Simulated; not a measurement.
# AlCl₂+ (triplet): correlated methods under varied settings

What do other methods and options give for AlCl₂+ (triplet) at this geometry, and how long do they take?

The runs use an electronic-structure code, Gaussian basis; the settings change from run to run.

29 further runs of the same task are left out: 12 for a known fault of the program, 5 that didn't finish, 12 set aside as unsound or not needed. Runs told in other sessions of the task aren't counted.

## 1. The system

The geometry is a PBE0/def2-TZVP stationary point (not a proven minimum) of the parent state, kept for this charge and spin.

3 atoms, charge 1, spin multiplicity 3.

Atoms are counted from 1 here; the program's logs count them from 0.

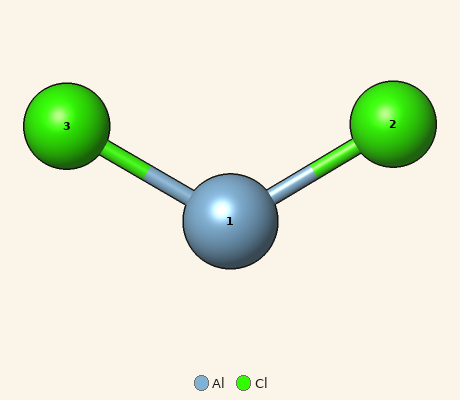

The geometry (aluminium light blue, chlorine green); atoms are numbered from 1 in the order of the file.

## 2. BCCD(T) on UHF/cc-pVDZ

Contents of in.yaml:

```yaml
crystal:
  periodic: [false, false, false]
  atoms:
    - {symbol: Al, position_ang: [0.000000, -0.773386, 0.000000]}
    - {symbol: Cl, position_ang: [0.000000, 0.294293, -1.811338]}
    - {symbol: Cl, position_ang: [0.000000, 0.294293, 1.811338]}
basis:
  gaussian: {orbitals: cc-pVDZ}
total_charge: 1
magnetization: {spin_polarized: true, initial_magnetization: 2}
hamiltonian: {pseudopotentials: {relativity: scalar}}
correlation: {method: bccd_t, electrons: outside_noble_gas}
scf: {lower_state_search: off}
output: {forces: true}
```

The run is started by

```bash
> dft run in.yaml --threads 1 --pin off --events-out ev --progress --plain --max-ram 2393MiB
```

Output (excerpt; [...] marks lines left out):

```text
Functional definition: HF
  name "HF"
  cite "Fock, Z. Phys. 61, 126 (1930) doi:10.1007/BF01340294"
  parent pbe
[...]
568 factors; integrals over basis functions are off by at most 4.7e-4 eV
[...]
mean field -31660.98286219 eV, -1163.5196596006 hartree, gradient 2.7e-6 eV, S^2 2.009966; 1 other end points of the search recorded, 0 dependent functions left out
15 core orbitals not correlated: weight in the atoms' cores, before any rotation towards them, 1.000 or more for the frozen orbitals, at most 0.000 for the correlated occupied ones
reference -31660.98286219 eV, -1163.5196596006 hartree; 9, 7 occupied and 30, 32 virtual orbitals, 568 factors
second order -7.51580195 eV of doubles, -0.00000000 eV of singles
cycle   1  -8.16234009 eV  change   -6.5e-1 eV  update   7.5e-2
[...]
cycle  44  -8.46995299 eV  change    6.6e-8 eV  update   6.2e-8
perturbative correction -0.31947827 eV, -0.0117406099 hartree
[...]
WARN: the results are in doubt because the forces break the atoms' symmetry
Total energy: -31669.77229346 eV, -1163.8426652418 hartree
Relativity: scalar
Atom 0 at     0.000000    -0.773386     0.000000 Å, force    -0.000000    -2.485870    -0.039024 eV/Å
Atom 1 at     0.000000     0.294293    -1.811338 Å, force     0.000000     1.231434    -0.979372 eV/Å
Atom 2 at     0.000000     0.294293     1.811338 Å, force     0.000000     1.254436     1.018395 eV/Å
Dipole moment:     0.000000    -0.282923     0.010149 e Å
In doubt: the forces break the atoms' symmetry
Checks for a lower state left out: starts, cluster_reference, orbital_swaps, neighbouring_geometries, increment
```

Wall time 8.5 s (1 thread of Intel Xeon 6975P-C, shared host).

From the report: ⟨S²⟩ of the determinant 2.010 (pure triplet: 2.00); correlation -8.7894 eV; largest double amplitude 0.09. The program marks this result as in doubt; its last lines say why.

## 3. CCSD on ROHF/STO-3G

Contents of in.yaml:

```yaml
crystal:
  periodic: [false, false, false]
  atoms:
    - {symbol: Al, position_ang: [0.000000, -0.773386, 0.000000]}
    - {symbol: Cl, position_ang: [0.000000, 0.294293, -1.811338]}
    - {symbol: Cl, position_ang: [0.000000, 0.294293, 1.811338]}
basis:
  gaussian: {orbitals: STO-3G}
total_charge: 1
magnetization: {spin_polarized: false, initial_magnetization: 2}
correlation: {method: ccsd, electrons: all}
scf: {lower_state_search: full}
output: {forces: true}
```

Same command.

Output (excerpt; [...] marks lines left out):

```text
Functional definition: HF
  name "HF"
  cite "Fock, Z. Phys. 61, 126 (1930) doi:10.1007/BF01340294"
  parent pbe
[...]
283 factors; integrals over basis functions are off by at most 8.1e-6 eV
[...]
mean field -31237.99894595 eV, -1147.9752873873 hartree, gradient 9.6e-6 eV, S^2 2.000000; 28 other end points of the search recorded, 0 dependent functions left out
[...]
determinant -31237.99894595 eV, -1147.9752873873 hartree, with singles and doubles -31239.00046320 eV, -1148.0120924677 hartree
determinant -31237.90160396 eV, -1147.9717101354 hartree, with singles and doubles -31238.90350637 eV, -1148.0085293697 hartree
determinant -31237.44874737 eV, -1147.9550679626 hartree, with singles and doubles -31239.07149524 eV, -1148.0147028470 hartree
determinant -31237.29206485 eV, -1147.9493099862 hartree, with singles and doubles -31238.98072148 eV, -1148.0113669727 hartree
[...]
determinant -31237.29206485 eV, -1147.9493099862 hartree, with singles and doubles -31238.99438138 eV, -1148.0118689647 hartree
determinant -31236.95060224 eV, -1147.9367614668 hartree, with singles and doubles -31238.64546496 eV, -1147.9990465229 hartree
[...]
reference -31237.44874737 eV, -1147.9550679626 hartree; 24, 22 occupied and 3, 5 virtual orbitals, 283 factors
second order -1.14898917 eV of doubles, -0.07224313 eV of singles
cycle   1  -1.13672019 eV  change   -3.2e-1 eV  update   6.1e-2
[...]
cycle  19  -1.64046073 eV  change   -6.0e-7 eV  update   1.2e-6
WARN: these amplitudes may be one of several solutions (largest doubles amplitude 0.14, level shift 10.67 eV)
[...]
Total energy: -31239.08920810 eV, -1148.0153537825 hartree
Atom 0 at     0.000000    -0.773386     0.000000 Å, force     0.000000    -2.716614     0.000000 eV/Å
Atom 1 at     0.000000     0.294293    -1.811338 Å, force    -0.000000     1.358307    -1.099705 eV/Å
Atom 2 at     0.000000     0.294293     1.811338 Å, force     0.000000     1.358307     1.099705 eV/Å
Dipole moment:    -0.000000    -0.677840    -0.000000 e Å
```

It took 7.5 s on 1 thread of Intel Xeon 6975P-C, shared host.

From the report: correlation -1.6405 eV; T1 0.014; largest double amplitude 0.14. The report flags that the cluster equations may have other roots.

## 4. BCCD/STO-3G

in.yaml: that of step 3 with these lines changed.

```diff
@@ -10,4 +10,4 @@
 magnetization: {spin_polarized: false, initial_magnetization: 2}
-correlation: {method: ccsd, electrons: all}
-scf: {lower_state_search: full}
+hamiltonian: {xc: {name: B3LYP}}
+correlation: {method: bccd, electrons: valence}
 output: {forces: true}
```

The command is unchanged.

Output (excerpt; [...] marks lines left out):

```text
Functional definition: B3LYP
  name "B3LYP"
  cite "Stephens, Devlin, Chabalowski & Frisch, J. Phys. Chem. 98, 11623 (1994) doi:10.1021/j100096a001"
  cite "Becke, Phys. Rev. A 38, 3098 (1988) doi:10.1103/PhysRevA.38.3098"
  cite "Lee, Yang & Parr, Phys. Rev. B 37, 785 (1988) doi:10.1103/PhysRevB.37.785"
  cite "Vosko, Wilk & Nusair, Can. J. Phys. 58, 1200 (1980) doi:10.1139/p80-159"
[...]
283 factors; integrals over basis functions are off by at most 8.1e-6 eV
[...]
mean field -31283.16332231 eV, -1149.6350476052 hartree, gradient 2.1e-7 eV, S^2 2.000000; 10 other end points of the search recorded, 0 dependent functions left out
[...]
15 core orbitals not correlated: weight in the atoms' cores, before any rotation towards them, 0.999 or more for the frozen orbitals, at most 0.000 for the correlated occupied ones
reference -31237.11922841 eV, -1147.9429583641 hartree; 9, 7 occupied and 3, 5 virtual orbitals, 283 factors
second order -1.18630467 eV of doubles, -0.18844976 eV of singles
cycle   1  -1.16481581 eV  change   -3.6e-1 eV  update   6.1e-2
[...]
cycle  30  -1.66357157 eV  change    2.1e-8 eV  update   7.5e-9
WARN: these amplitudes may be one of several solutions (largest doubles amplitude 0.14, level shift 11.86 eV)
[...]
Total energy: -31238.78279998 eV, -1148.0040934919 hartree
Atom 0 at     0.000000    -0.773386     0.000000 Å, force    -0.000000    -2.718968     0.000000 eV/Å
Atom 1 at     0.000000     0.294293    -1.811338 Å, force     0.000000     1.359484    -1.096748 eV/Å
Atom 2 at     0.000000     0.294293     1.811338 Å, force     0.000000     1.359484     1.096748 eV/Å
Dipole moment:     0.000000    -0.682303    -0.000000 e Å
```

It took 3.5 s on 1 thread of Intel Xeon 6975P-C, shared host.

From the report: correlation -1.6636 eV; largest double amplitude 0.14. The report flags that the cluster equations may have other roots.

## 5. CASSCF(8,7)/STO-3G

in.yaml: that of step 4 with these lines changed.

```diff
@@ -10,4 +10,4 @@
 magnetization: {spin_polarized: false, initial_magnetization: 2}
-hamiltonian: {xc: {name: B3LYP}}
-correlation: {method: bccd, electrons: valence}
+correlation: {active_space: {window: {electrons: 8, orbitals: 7}}}
+scf: {lower_state_search: off}
 output: {forces: true}
```

The command is unchanged.

Output (excerpt; [...] marks lines left out):

```text
Functional definition: HF
  name "HF"
  cite "Fock, Z. Phys. 61, 126 (1930) doi:10.1007/BF01340294"
  parent pbe
[...]
283 factors; integrals over basis functions are off by at most 8.1e-6 eV
[...]
mean field -31237.99894595 eV, -1147.9752873873 hartree, gradient 9.6e-6 eV, S^2 2.000000; 0 other end points of the search recorded, 0 dependent functions left out
reference -31237.99894595 eV, -1147.9752873873 hartree; 24, 22 occupied and 3, 5 virtual orbitals, 283 factors
state -31238.53611549 eV, -1147.9950280041 hartree
[...]
WARN: the results are in doubt because the forces break the atoms' symmetry
Total energy: -31238.53611549 eV, -1147.9950280041 hartree
Atom 0 at     0.000000    -0.773386     0.000000 Å, force    -0.000000    -2.952470     4.848247 eV/Å
Atom 1 at     0.000000     0.294293    -1.811338 Å, force    -0.000000     2.905115    -4.003021 eV/Å
Atom 2 at     0.000000     0.294293     1.811338 Å, force     0.000000     0.047355    -0.845226 eV/Å
Dipole moment:    -0.000000    -0.670171    -0.972978 e Å
In doubt: the forces break the atoms' symmetry
Checks for a lower state left out: stability, starts, cluster_reference, orbital_swaps, neighbouring_geometries, increment
```

Run time: 0.54 s. Hardware: 1 thread of Intel Xeon 6975P-C, shared host.

From the report: 1,225 determinants; active occupations 2.00, 1.99, 1.97, 1.00, 1.00, 0.02, 0.02. The program marks this result as in doubt; its last lines say why.

## 6. CASSCF(4,3)/cc-pVDZ

Contents of in.yaml:

```yaml
crystal:
  periodic: [false, false, false]
  atoms:
    - {symbol: Al, position_ang: [0.000000, -0.773386, 0.000000]}
    - {symbol: Cl, position_ang: [0.000000, 0.294293, -1.811338]}
    - {symbol: Cl, position_ang: [0.000000, 0.294293, 1.811338]}
basis:
  gaussian: {orbitals: cc-pVDZ}
total_charge: 1
magnetization: {spin_polarized: false, initial_magnetization: 2}
correlation: {active_space: {window: {electrons: 4, orbitals: 3}}}
accuracy: high
scf: {lower_state_search: full}
output: {forces: true}
```

Launched as before.

Output (excerpt; [...] marks lines left out):

```text
Functional definition: HF
  name "HF"
  cite "Fock, Z. Phys. 61, 126 (1930) doi:10.1007/BF01340294"
  parent pbe
[...]
1126 factors; integrals over basis functions are off by at most 2.9e-9 eV
[...]
mean field -31582.42500041 eV, -1160.6327114286 hartree, gradient 2.4e-8 eV, S^2 2.000000; 25 other end points of the search recorded, 0 dependent functions left out
reference -31582.42500041 eV, -1160.6327114286 hartree; 24, 22 occupied and 30, 32 virtual orbitals, 1126 factors
state -31582.42500041 eV, -1160.6327114286 hartree
[...]
WARN: the results are in doubt because the forces break the atoms' symmetry
Total energy: -31582.42500041 eV, -1160.6327114286 hartree
Atom 0 at     0.000000    -0.773386     0.000000 Å, force     0.000000    -2.441893    -4.068861 eV/Å
Atom 1 at     0.000000     0.294293    -1.811338 Å, force    -0.000000     0.021767     0.810832 eV/Å
Atom 2 at     0.000000     0.294293     1.811338 Å, force    -0.000000     2.420125     3.258029 eV/Å
Dipole moment:    -0.000000    -0.337311     1.058508 e Å
In doubt: the forces break the atoms' symmetry
```

Wall time 19 s (1 thread of Intel Xeon 6975P-C, shared host).

From the report: 9 determinants; active occupations 2.00, 1.00, 1.00. With so small a space the active step adds no correlation: the energy is the mean field's. The program marks this result as in doubt; its last lines say why.

## 7. BCCD on UHF/6-31G

Contents of in.yaml:

```yaml
crystal:
  periodic: [false, false, false]
  atoms:
    - {symbol: Al, position_ang: [0.000000, -0.773386, 0.000000]}
    - {symbol: Cl, position_ang: [0.000000, 0.294293, -1.811338]}
    - {symbol: Cl, position_ang: [0.000000, 0.294293, 1.811338]}
basis:
  gaussian: {orbitals: 6-31G}
total_charge: 1
magnetization: {spin_polarized: true, initial_magnetization: 2}
correlation: {method: bccd, electrons: all}
output: {forces: true}
```

Launched as before.

Output (excerpt; [...] marks lines left out):

```text
Functional definition: HF
  name "HF"
  cite "Fock, Z. Phys. 61, 126 (1930) doi:10.1007/BF01340294"
  parent pbe
[...]
418 factors; integrals over basis functions are off by at most 7.4e-5 eV
[...]
mean field -31578.88766314 eV, -1160.5027166815 hartree, gradient 2.9e-6 eV, S^2 2.006006; 23 other end points of the search recorded, 0 dependent functions left out
determinant -31578.88766314 eV, -1160.5027166815 hartree, with singles and doubles -31581.88580661 eV, -1160.6128964220 hartree
determinant -31578.75387291 eV, -1160.4977999811 hartree, with singles and doubles -31581.73077008 eV, -1160.6071989343 hartree
determinant -31578.42823331 eV, -1160.4858329466 hartree, with singles and doubles -31582.00130412 eV, -1160.6171408771 hartree
determinant -31578.14668694 eV, -1160.4754863086 hartree, with singles and doubles -31581.84934581 eV, -1160.6115565121 hartree
[...]
determinant -31578.42823331 eV, -1160.4858329466 hartree, with singles and doubles -31582.02269437 eV, -1160.6179269541 hartree
determinant -31578.14668694 eV, -1160.4754863086 hartree, with singles and doubles -31581.85561330 eV, -1160.6117868381 hartree
reference -31578.42823331 eV, -1160.4858329466 hartree; 24, 22 occupied and 15, 17 virtual orbitals, 418 factors
second order -3.03235228 eV of doubles, -0.00000000 eV of singles
cycle   1  -3.58249584 eV  change    1.2e-2 eV  update   1.6e-2
[...]
cycle  16  -3.55245944 eV  change   -2.4e-7 eV  update   1.1e-6
WARN: these amplitudes may be one of several solutions (largest doubles amplitude 0.10, level shift 5.29 eV)
[...]
Total energy: -31581.98069274 eV, -1160.6163834230 hartree
Atom 0 at     0.000000    -0.773386     0.000000 Å, force     0.000000    -3.946476     0.000000 eV/Å
Atom 1 at     0.000000     0.294293    -1.811338 Å, force    -0.000000     1.973238    -2.364393 eV/Å
Atom 2 at     0.000000     0.294293     1.811338 Å, force    -0.000000     1.973238     2.364393 eV/Å
Dipole moment:     0.000000    -0.470568    -0.000000 e Å
```

It took 29 s on 1 thread of Intel Xeon 6975P-C, shared host; peak memory 0.4 GiB.

From the report: ⟨S²⟩ of the determinant 2.052 (pure triplet: 2.00); correlation -3.5525 eV; largest double amplitude 0.10. The report flags that the cluster equations may have other roots.

## 8. The runs in one table

 † marks a result that the program doubts.

```csv
level,correlated,functions,energy (eV),time
BCCD(T) on UHF/cc-pVDZ (relativity set) †,outside noble gas,54,-31669.7723,8.5 s
CCSD on ROHF/STO-3G †,all,27,-31239.0892,7.5 s
BCCD/STO-3G (on B3LYP orbitals) †,valence,27,-31238.7828,3.5 s
"CASSCF(8,7)/STO-3G †",,27,-31238.5361,0.54 s
"CASSCF(4,3)/cc-pVDZ †",,54,-31582.4250,19 s
BCCD on UHF/6-31G †,all,39,-31581.9807,29 s
```

## 9. Outcome

```
quantity                         value
    runs                             6
quickest  CASSCF(8,7)/STO-3G †, 0.54 s
 slowest     BCCD on UHF/6-31G †, 29 s
```

In words: Total energies in different bases, with other cores or another treatment of relativity can't be set against each other. BCCD on UHF/6-31G † took 53 times as long as CASSCF(8,7)/STO-3G †; the jobs differ in more than the method.
